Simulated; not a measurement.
## Single-point calculation of ScPt

The run: single-point calculation of ScPt (2 atoms in the cell). Method and program: DFT r2SCAN, scalar-relativistic, plane waves, PAW, no spin polarisation.

The structure derives from an entry of the Crystallography Open Database. It belongs to a series of runs on one base structure; here: input drawn at random. Figures and captions count atoms from 1; the log counts them from 0 in places.

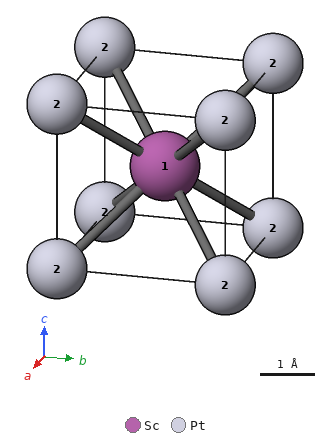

**Figure 1.** The structure as given in the input (ball-and-stick view of the cell of the calculation, seen at an oblique angle; atoms are numbered from 1 in the order of the input). Near neighbours in the crystal (not all of them lie inside the picture): Sc has 8 Pt at 2.83 Å; Pt has 8 Sc at 2.83 Å.

Input:
```yaml
crystal:
  lattice:
    - [3.27, 0.0, 0.0]
    - [0.0, 3.27, 0.0]
    - [0.0, 0.0, 3.27]
  atoms:
    - { symbol: Sc, position: [0.5, 0.5, 0.5] }
    - { symbol: Pt, position: [0.0, 0.0, 0.0] }
basis: {}
kpoints:
  mp_grid: { kspacing: 0.59 }
hamiltonian:
  xc: r2scan
scf:
  occupations: { method: gaussian, width: 0.1 }
  mixing: { algorithm: msr1, beta: 0.13 }
  max_iter: 51
output:
  forces: false
  stress: true
  eigenvalues: true
```

Run on 1 thread of an x86-64 CPU, shared host.

Command:
```bash
dft run input.yaml --threads 1 --pin off --max-ram 1331MiB --backend cpu --events-out ev --progress --plain --runs-dir out
```

The program's output:
```
Engine: dft, x86_64-unknown-linux-gnu
Pseudopotentials: kind: paw
Pseudopotential: Sc, paw, valence charge 11, recommended cutoff 500 eV (meta_gga), Sc.paw
Pseudopotential: Pt, paw, valence charge 18, recommended cutoff 500 eV (meta_gga), Pt.paw
Functional definition: r2SCAN
  parameter k0 = 0.174
  parameter k1 = 0.065
  parameter a1 = 4.9479
  exchange = r2scan_x(k0 = k0, k1 = k1, a1 = a1)
  correlation = r2scan_c
Crystal: 2 atoms, lattice volume = 34.966 Å³
Basis set: ecut = 500 eV, 895 PW (Γ), exchange–correlation on 96×96×96 points (64 copies of the dense FFT grid, shifted against one another)
Bands: 19, of which v1, the nominal top of the filled ones, is band 15 counted from 1 (14 counted from 0)
Symmetry: 48 space group operations
Space group: Pm-3m (ITA 221), of the structure as read, at distance tolerance 3.3e-5 Å
k-points: 10 of 64
Non-local potential: Sc, projectors of the file, l = 0: 3, l = 1: 2, l = 2: 3, l = 3: 1
Non-local potential: Pt, projectors of the file, l = 0: 3, l = 1: 2, l = 2: 2, l = 3: 1
PAW form: soft (Blöchl's): semilocal exchange-correlation on the pseudo side does not see the compensation charge
PAW frozen core: Sc, regenerated for the run's functional (the file was generated under x = pbe(κ = 0.804, μ = 0.2195149727645171), c = pbe(β = 0.06672455060314922))
PAW frozen core: Pt, regenerated for the run's functional (the file was generated under x = pbe(κ = 0.804, μ = 0.2195149727645171), c = pbe(β = 0.06672455060314922))
PAW one-centre angular grid: Sc, 590 points (default); XC on 160 Gauss nodes
PAW one-centre angular grid: Pt, 590 points (default); XC on 160 Gauss nodes
Initial density: superposition of atomic densities (neutral atoms: chi_scale 0, normalization atom), corrected by the library's trained network
Initial wavefunctions: pseudopotential atomic-orbital guess
Functional: x = r2scan, c = r2scan; τ floored in thin density (d = 2e-4 eV/Å³)
SCF iter   1: F=—  HF=-14680.005087 eV  |F-HF|=—  |Δ(HF+E_count)|=         —  Δρ=2.80e-2  dr2=4.84e-1  dr2_τ=4.59e-2  ethr=1.77e-3  ⟨swp⟩=4.8  Hψ=752  notcnv=0
preconditioner: auto → none  [insulator: Δε(μ)=0.109 eV  Ē_g=6.316 eV  σ=0.100 eV  W_gap=0.54  n_scr=6 (ndim 8)  ℏωp=22.6 eV  f_vac=0.000  D(μ)=2.52/eV (n_scr^D=26)  ε∞_Penn≈13.9]
SCF iter   2: F=—  HF=-14679.974952 eV  |F-HF|=—  |Δ(HF+E_count)|=   3.01e-2  Δρ=9.85e-3  dr2=5.31e-2  dr2_τ=1.03e-2  ethr=1.67e-3  ⟨swp⟩=2.0  Hψ=306  notcnv=0  defer=5
SCF iter   3: F=—  HF=-14679.970053 eV  |F-HF|=—  |Δ(HF+E_count)|=   4.90e-3  Δρ=4.91e-3  dr2=5.11e-3  dr2_τ=3.59e-4  ethr=1.83e-4  ⟨swp⟩=2.0  Hψ=260  notcnv=0  defer=5
SCF iter   4: F=—  HF=-14679.970292 eV  |F-HF|=—  |Δ(HF+E_count)|=   2.39e-4  Δρ=2.99e-3  dr2=5.09e-3  dr2_τ=3.39e-4  ethr=1.76e-5  ⟨swp⟩=2.1  Hψ=316  notcnv=0  defer=5
SCF iter   5: F=—  HF=-14679.969810 eV  |F-HF|=—  |Δ(HF+E_count)|=   4.82e-4  Δρ=5.19e-4  dr2=3.07e-5  dr2_τ=2.48e-5  ethr=1.76e-5  ⟨swp⟩=1.9  Hψ=202  notcnv=0  defer=5
SCF iter   6: F=—  HF=-14679.969872 eV  |F-HF|=—  |Δ(HF+E_count)|=   6.15e-5  Δρ=1.47e-4  dr2=3.49e-6  dr2_τ=5.59e-7  ethr=1.06e-7  ⟨swp⟩=2.3  Hψ=283  notcnv=0  defer=5
SCF iter   7: F=-14679.969877 eV  HF=-14679.969877 eV  |F-HF|=1.25e-7  |Δ(HF+E_count)|=   5.24e-6  Δρ=1.94e-5  dr2=7.26e-8  dr2_τ=1.02e-8  ethr=3.45e-10  ⟨swp⟩=5.2  Hψ=859  notcnv=0
SCF 1 converged in 7 iterations: F = -14679.969877 eV  dr2 = 7.26e-8
  greatest PAW one-centre occupation: 1.000 electrons in one spin orbital (limit 2), on the Pt atom at site 1 (counted from 0), in its partial waves of l = 0
```

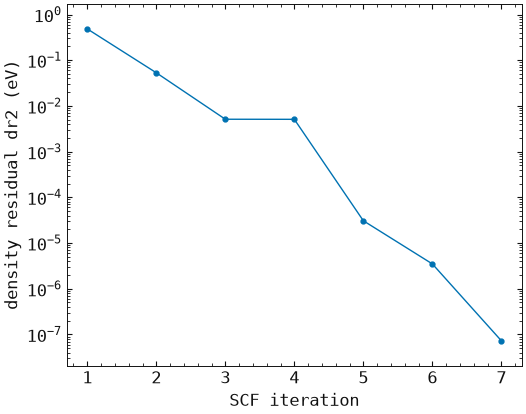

**Figure 2.** Convergence of the self-consistent field: density residual dr2 against the SCF iteration. The residual falls at every step.

```
SCF converged after 7 iterations
Free energy (F): -14679.969877 eV
Harris-Foulkes:  -14679.969877 eV  (|F-HF|=1.25e-7)
Internal energy: -14679.954415 eV  (E = F + TS)
E sigma→0 (E₀):  -14679.962146 eV
Entropy (-TS):   -0.015461 eV (-7.731 meV/atom)
Fermi energy:    16.413896 eV
--- Per-component energies (eV) ---
  E_band       = -360.122814
  E_kinetic    = 902.518549
  E_local      = -2502.374089  (includes V_loc(G=0)·N_el)
  E_nonlocal   = 281.024007
  E_hartree    = 915.323142
  E_xc         = -353.057556
  E_vxc        = -483.902654  (∫ρ·V_xc dr)
  E_paw        = -10443.744056  (= ΣΔE_a)
  E_vpaw       = -419.725125  (= ΣTr[D̂ρ^β])
  E_aug_tail   = 0.000149  (compensation charges beyond the density's cutoff)
  E_vtau       = 31.688199  (kinetic-family band-sum trace: ∫τ·v_τ [+ j·A + Jᵃ·Aᵃ] dr)
  E_ewald      = -3479.174575
  E_core_change = -0.469986  (= ΣΔE_core)
  E_smearing   = -0.015461  (= −TS)
  E_closure    = 0.000000  (closes the sum)
  Σ components = -14679.969877   (vs F -14679.969877, Δ=0.00e0)
--- Stress (GPa, compression-positive) ---
        2.745230       0.000000       0.000000
        0.000000       2.745230       0.000000
        0.000000       0.000000       2.745230
  P = ⅓ Tr σ = 2.7452 GPa (27.452 kbar)
--- Band table (eV; the first three rows and the last of 10) ---
  k-point 0: bands = ["-83.4834", "-37.0943", "-37.0943", "-37.0943", "-34.9116", "-12.4435", "-12.4435", "-12.4435", "8.6483", "11.7061", "11.7061", "14.2008", "14.2008", "14.2008", "18.8417", "18.8417", "20.7982", "20.7982", "20.7982"]
  k-point 1: bands = ["-83.4829", "-37.1213", "-37.0924", "-37.0924", "-34.8942", "-12.5641", "-12.4380", "-12.4380", "9.7462", "12.0852", "12.3992", "13.9706", "13.9706", "14.3920", "18.0778", "18.6258", "19.3466", "19.3466", "20.4267"]
  k-point 2: bands = ["-83.4823", "-37.1481", "-37.0905", "-37.0905", "-34.8769", "-12.6824", "-12.4326", "-12.4326", "11.2108", "12.5647", "13.7574", "13.7574", "13.7593", "14.6050", "16.2481", "17.2334", "18.4694", "18.4694", "20.0388"]
  k-point 9: bands = ["-83.4803", "-37.1291", "-37.1291", "-37.1291", "-34.8520", "-12.6224", "-12.6224", "-12.6224", "12.5964", "12.5964", "12.5964", "15.6006", "15.6006", "15.7065", "15.7065", "15.7065", "20.4049", "21.0626", "21.0626"]
```

Key numbers:

```tsv
quantity	value
outcome	converged
space group (tolerance 0.01 Å)	Pm-3m (221)
electrons treated	29
free energy	−14679.9699 eV
Fermi energy	16.414 eV
gap on the k-point mesh	none (metallic)
pressure	2.75 GPa
wall time	3.3 s
peak memory	0.36 GiB
```

Spin–orbit coupling is left out, which matters for Pt.
